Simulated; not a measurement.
# Cd on the Sr site in SrO: how the atoms around it move

Cd on the Sr site in SrO, a crystal with space group Fm3̄m: charge state −1, in a supercell of 54 atoms whose total spin moment was set to 1 μB. The atoms were relaxed with r²SCAN.

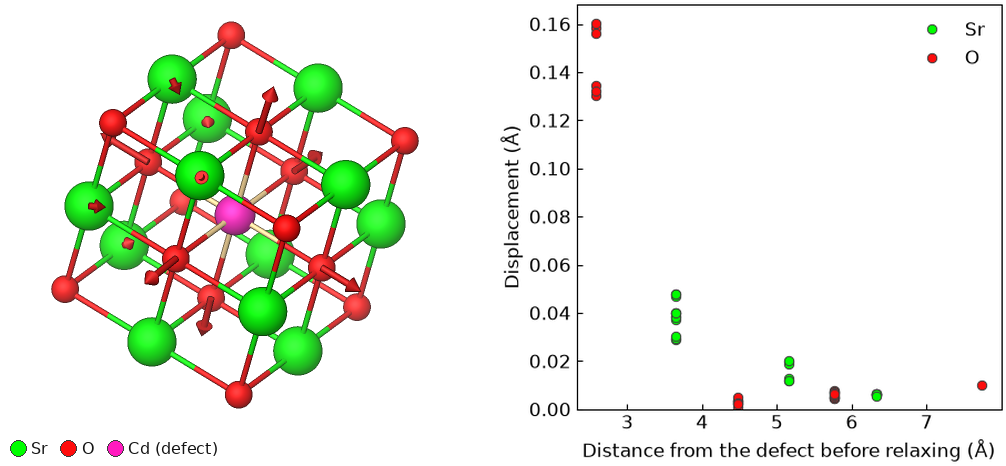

Left: the surroundings of the defect before relaxing, with arrows 9 times as long as the displacements. Right: how far each other atom moves.

The nearest neighbours of the Cd atom are six O. Their distance from it grows from 2.58 to 2.73 Å on average. They don't all do so alike: afterwards they lie between 2.69 and 2.76 Å away. The largest displacement of another atom is 0.16 Å; beyond 5.5 Å, half the shortest distance between a defect and its periodic image, no atom moves by more than 0.02 Å.

The run (relaxation of atoms, r2SCAN, spin-polarised, Sr26CdO27, 54 atoms, charge -1, k-mesh 1×1×1, cutoff 500 eV) took 6.4 min on 4 threads of Arm Neoverse V1, shared host.
